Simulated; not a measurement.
SiO2: single-point calculation

System: SiO2 (P3₁21, 9 atoms in the cell).
Method: DFT, PBE, plane waves, PAW, no spin polarisation.

The structure derives from an entry of the Crystallography Open Database. Figures and captions count atoms from 1; the log counts them from 0 in places.

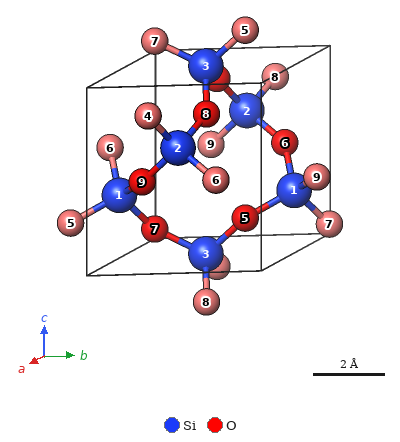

Figure 1. The structure (ball-and-stick view of the cell of the calculation, seen slightly off an axis; neighbours outside the cell are drawn fainter; atoms are numbered from 1 in the order of the input). Near neighbours in the crystal (not all of them lie inside the picture): Si has 4 O at 1.63 Å; O has 2 Si at 1.63 Å.

Summary

| quantity | value |
| --- | --- |
| outcome | converged |
| space group (tolerance 0.01 Å) | P3₁21 (152) |
| electrons treated | 48 |
| free energy | −5322.2218 eV |
| Fermi energy | 1.985 eV |
| gap on the k-point mesh | 5.68 eV |
| pressure | 0.00 GPa |
| largest force (length of the vector) | under 0.001 eV/Å |
| hardware | 1 thread of Intel Xeon @ 2.50GHz (Skylake/Cascade Lake), 189 GiB of memory available, shared host |
| wall time | 18 s |
| peak memory | 0.36 GiB |

Notes

These settings are looser than, or depart from, a standard set-up, so the numbers are not reference values for this system.

Input file
```yaml
crystal:
  lattice:
    - [5.0221196516, 0.0, 0.0]
    - [-2.5110598258, 4.3492831991, 0.0]
    - [0.0, 0.0, 5.510664944]
  atoms:
    - { symbol: Si, position: [0.5232497261, 0.0, 0.3333333333] }
    - { symbol: Si, position: [0.0, 0.5232497261, 0.6666666667] }
    - { symbol: Si, position: [0.4767502739, 0.4767502739, 0.0] }
    - { symbol: O, position: [0.1591972973, 0.4145340802, 0.8717429185] }
    - { symbol: O, position: [0.5854659198, 0.7446632171, 0.2050762518] }
    - { symbol: O, position: [0.2553367829, 0.8408027027, 0.5384095851] }
    - { symbol: O, position: [0.4145340802, 0.1591972973, 0.1282570815] }
    - { symbol: O, position: [0.7446632171, 0.5854659198, 0.7949237482] }
    - { symbol: O, position: [0.8408027027, 0.2553367829, 0.4615904149] }
basis:
  ecutwfc: 420
kpoints:
  mp_grid: { grid: [3, 3, 2] }
hamiltonian:
  xc: pbe
scf:
  occupations: { method: fixed }
  n_extra_bands: 22
output:
  forces: true
  stress: true
  eigenvalues: true
  populations: true
  dos: { projected: true, de: 0.02, nscf_kmesh: { grid: [5, 5, 3] } }
  bader: false
  write_density: true
  write_potential: true
  elf: true
  volumetric_format: npy
```

Launch command:
```bash
dft run input.yaml --threads 1 --pin off --max-ram 2560MiB --backend cpu --events-out ev --progress --plain --runs-dir out
```

Log
```
scf.n_extra_bands = 22 over 24 filled bands (N_el = 48.0): the run solves 46 bands
Engine: dft, x86_64-unknown-linux-gnu
Pseudopotentials: kind: paw
Pseudopotential: Si, paw, valence charge 4, recommended cutoff 420 eV (normal), Si.paw
Pseudopotential: O, paw, valence charge 6, recommended cutoff 420 eV (normal), O.paw
Functional definition: PBE
  parameter kappa = 0.804
  parameter beta = 0.06672455060314922
  exchange = pbe_x(kappa = kappa, mu = beta*pi^2/3)
  correlation = pbe_c(beta = beta)
Crystal: 9 atoms, lattice volume = 120.367 Å³
Basis set: ecut = 420 eV, 2365 PW (Γ), exchange–correlation on 72×72×80 points (8 copies of the dense FFT grid, shifted against one another)
Bands: 46, of which v1, the nominal top of the filled ones, is band 24 counted from 1 (23 counted from 0)
Symmetry: 6 space group operations
Space group: P3121 (ITA 152), of the structure as read, at distance tolerance 4.9e-5 Å
k-points: 6 of 18 (time reversal used)
Non-local potential: Si, projectors of the file, l = 0: 2, l = 1: 2, l = 2: 2
Non-local potential: O, projectors of the file, l = 0: 2, l = 1: 2, l = 2: 1
PAW form: soft (Blöchl's): semilocal exchange-correlation on the pseudo side does not see the compensation charge
PAW one-centre angular grid: Si, 110 points (default); XC on 64 Gauss nodes
PAW one-centre angular grid: O, 110 points (default); XC on 64 Gauss nodes
Initial density: superposition of atomic densities (neutral atoms: chi_scale 0, normalization atom), corrected by the library's trained network
Initial wavefunctions: pseudopotential atomic-orbital guess
Functional: x = pbe(κ = 0.804, μ = 0.2195149727645171), c = pbe(β = 0.06672455060314922)
SCF iter   1: F=—  HF=-5322.219552 eV  |F-HF|=—  |Δ(HF+E_count)|=         —  Δρ=1.55e-3  dr2=1.75e-3  ethr=1.77e-3  ⟨swp⟩=4.5  Hψ=1131  notcnv=0  defer=116
preconditioner: auto → Resta (q_TF=auto, 2.341 Å⁻¹)  ε∞=2.4  [insulator: Δε(μ)=5.674 eV  Ē_g=19.560 eV  n_scr=22 (ndim 8)  ℏωp=23.4 eV  f_vac=0.150  ε∞_Penn≈2.4]
SCF iter   2: F=—  HF=-5322.221210 eV  |F-HF|=—  |Δ(HF+E_count)|=   1.66e-3  Δρ=5.86e-4  dr2=1.55e-4  ethr=3.65e-6  ⟨swp⟩=2.0  Hψ=437  notcnv=0  defer=118
SCF iter   3: F=—  HF=-5322.221605 eV  |F-HF|=—  |Δ(HF+E_count)|=   3.95e-4  Δρ=2.59e-4  dr2=3.75e-5  ethr=3.22e-7  ⟨swp⟩=2.0  Hψ=310  notcnv=0  defer=117
SCF iter   4: F=—  HF=-5322.221750 eV  |F-HF|=—  |Δ(HF+E_count)|=   1.45e-4  Δρ=3.71e-5  dr2=1.39e-6  ethr=7.81e-8  ⟨swp⟩=2.0  Hψ=328  notcnv=0  defer=117
iter 5 did not close the SCF: its close was put off for the readings that it lacked (scf_convergence_deferred on its scf_iter line)
SCF iter   5: F=-5322.221754 eV  HF=-5322.221753 eV  |F-HF|=2.68e-7  |Δ(HF+E_count)|=   2.96e-6  Δρ=8.49e-6  dr2=9.04e-8  ethr=2.90e-9  ⟨swp⟩=2.5  Hψ=325  notcnv=0  defer=118
SCF iter   6: F=-5322.221754 eV  HF=-5322.221754 eV  |F-HF|=5.70e-9  |Δ(HF+E_count)|=   2.90e-7  Δρ=1.39e-6  dr2=2.05e-9  ethr=1.88e-10  ⟨swp⟩=17.0  Hψ=2565  notcnv=0
SCF 1 converged in 6 iterations: F = -5322.221754 eV  dr2 = 2.05e-9
  greatest PAW one-centre occupation: 0.861 electrons in one spin orbital (limit 2), on the O atom at site 8 (counted from 0), in its partial waves of l = 0
NSCF: frozen V_eff on 12 k-points
SCF converged after 6 iterations
Free energy (F): -5322.221754 eV
Harris-Foulkes:  -5322.221754 eV  (|F-HF|=5.70e-9)
Internal energy: -5322.221754 eV  (E = F + TS)
E sigma→0 (E₀):  -5322.221754 eV
Fermi energy:    1.984813 eV
--- Per-component energies (eV) ---
  E_band       = -229.232577
  E_kinetic    = 1204.114735
  E_local      = -3057.953858  (includes V_loc(G=0)·N_el)
  E_nonlocal   = 359.388375
  E_hartree    = 1102.192818
  E_xc         = -611.703116
  E_vxc        = -709.881448  (∫ρ·V_xc dr)
  E_paw        = -2493.286855  (= ΣΔE_a)
  E_vpaw       = -229.301733  (= ΣTr[D̂ρ^β])
  E_aug_tail   = 0.015611  (compensation charges beyond the density's cutoff)
  E_ewald      = -1824.989463
  E_smearing   = -0.000000  (= −TS)
  E_closure    = -0.000000  (closes the sum)
  Σ components = -5322.221754   (vs F -5322.221754, Δ=0.00e0)
--- Forces (eV/Å), atoms counted from 1 ---
  atom   1  Si    -0.00003816    -0.00000000    -0.00000000
  atom   2  Si     0.00001908    -0.00003305     0.00000000
  atom   3  Si     0.00001908     0.00003305    -0.00000000
  atom   4  O     -0.00000527     0.00005786    -0.00012078
  atom   5  O     -0.00004747    -0.00003349    -0.00012078
  atom   6  O      0.00005274    -0.00002436    -0.00012078
  atom   7  O      0.00005274     0.00002436     0.00012078
  atom   8  O     -0.00000527    -0.00005786     0.00012078
  atom   9  O     -0.00004747     0.00003349     0.00012078
  max |Σ_I F_I| component: 3.93e-17 eV/Å
--- Stress (GPa, compression-positive) ---
        0.002169       0.000000       0.000000
        0.000000       0.002169      -0.000000
        0.000000      -0.000000       0.000313
  P = ⅓ Tr σ = 0.0015 GPa (0.015 kbar)
--- Band table (eV; the first three rows and the last of 6) ---
  k-point 0: bands = ["-17.2398", "-15.7997", "-15.7997", "-15.2008", "-15.1665", "-15.1665", "-6.2617", "-6.2617", "-3.4189", "-3.3165", "-3.1678", "-3.1678", "-0.7873", "-0.7873", "-0.6756", "-0.4089", "0.4948", "0.4948", "0.4949", "1.0391", "1.0391", "1.4909", "1.6543", "1.6543", "7.6659", "11.0736", "11.0736", "11.3305", "11.3305", "12.4159", "13.2139", "13.9416", "14.6052", "14.6052", "14.8949", "14.8949", "16.2161", "16.2734", "16.2791", "16.2791", "16.7116", "16.7116", "17.9948", "17.9948", "19.2728", "19.9704"]
  k-point 1: bands = ["-16.8046", "-16.8046", "-15.1880", "-15.1880", "-15.1864", "-15.1548", "-7.3682", "-4.2143", "-4.2143", "-3.5752", "-3.5752", "-2.5640", "-0.6373", "-0.6373", "-0.4865", "0.0285", "0.0285", "0.1552", "0.1552", "0.4364", "0.8553", "1.8599", "1.8599", "1.8612", "9.5615", "9.5615", "10.7768", "11.5670", "11.5670", "12.4222", "13.1975", "13.1975", "13.5632", "14.5578", "14.5578", "15.3938", "15.3938", "15.5709", "15.7308", "17.1721", "17.2186", "17.2186", "17.6111", "18.8557", "19.3005", "19.3005"]
  k-point 2: bands = ["-16.9618", "-16.1390", "-15.7739", "-15.2272", "-15.1982", "-15.1858", "-6.3686", "-5.6481", "-3.6497", "-3.4230", "-3.3514", "-2.7196", "-1.0259", "-0.7077", "-0.5350", "-0.2010", "-0.0447", "0.3118", "0.4369", "0.9170", "1.0135", "1.1843", "1.7461", "1.9112", "9.0338", "10.9079", "11.1491", "11.6472", "11.9276", "12.2297", "12.8830", "13.4959", "14.0675", "14.1889", "14.4836", "14.7382", "15.4342", "15.8677", "16.2359", "16.7640", "16.9160", "17.0258", "18.0362", "18.7247", "19.3381", "20.1697"]
  k-point 5: bands = ["-16.7162", "-16.0947", "-16.0947", "-15.2501", "-15.2067", "-15.2067", "-5.7124", "-5.7124", "-4.5732", "-3.0849", "-3.0849", "-2.9253", "-1.1663", "-0.7440", "-0.7440", "0.0745", "0.1160", "0.1160", "1.0716", "1.0716", "1.0861", "1.2214", "1.4189", "1.4189", "10.3780", "11.5536", "11.5536", "11.7967", "11.7967", "11.9029", "12.6126", "12.6126", "13.4242", "13.4242", "13.6530", "13.6769", "15.2777", "15.2777", "16.6052", "17.8002", "17.8002", "18.4440", "18.4440", "18.9764", "19.1084", "19.6696"]
--- Löwdin populations: 9 sites ---
  site symbol       q [e]
     0     Si      2.2085
     1     Si      2.2085
     2     Si      2.2085
     3      O      6.7883
     4      O      6.7883
     5      O      6.7883
     6      O      6.7883
     7      O      6.7883
     8      O      6.7883
  spilling = 0.013432 (of n_electrons = 48.000000)
```
